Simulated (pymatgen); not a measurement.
# BaRu₂P₂ seen with X-rays and with neutrons

BaRu₂P₂ (space group I4/mmm, No. 139); a = 4.037 Å and c = 12.309 Å (computed by DFT). Both patterns were computed from this one structure by kinematic theory, for Co Kα₁ radiation (1.7890 Å) and neutrons of 1.1545 Å (nuclear scattering alone). The axis d doesn’t depend on the wavelength, so lines of the same planes stand at the same place.

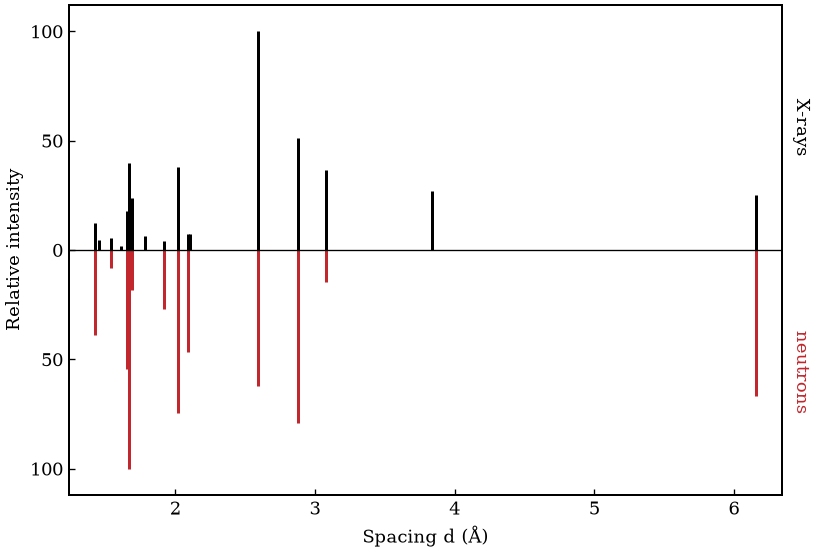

In the range that both cover, (112) (d = 2.590 Å) is the strongest line with X-rays and (116) (d = 1.666 Å) with neutrons. (116) goes from 40 % with X-rays to 100 % with neutrons. (112) goes from 100 % with X-rays to 62 % with neutrons. X-rays scatter from electrons, so Ba with 56 of them outweighs P with 15, and the atoms' scattering falls off towards small d. Neutrons scatter from nuclei, without such a fall-off, and with scattering lengths that have nothing to do with the number of electrons: 5.1 fm for Ba, 7.0 fm for Ru and 5.1 fm for P. Both patterns are scaled to their strongest line in the range shown; lines under about 2 % are missing. The structure is taken as given: this run doesn't tell whether it is the form that the compound takes at room conditions.

Run times and hardware (pymatgen, BaP2Ru2), all on 1 thread of Arm Neoverse V1, shared host:

| run | wall time |
| --- | --- |
| X-ray powder pattern | 1.5 s |
| neutron powder pattern | 1.5 s |
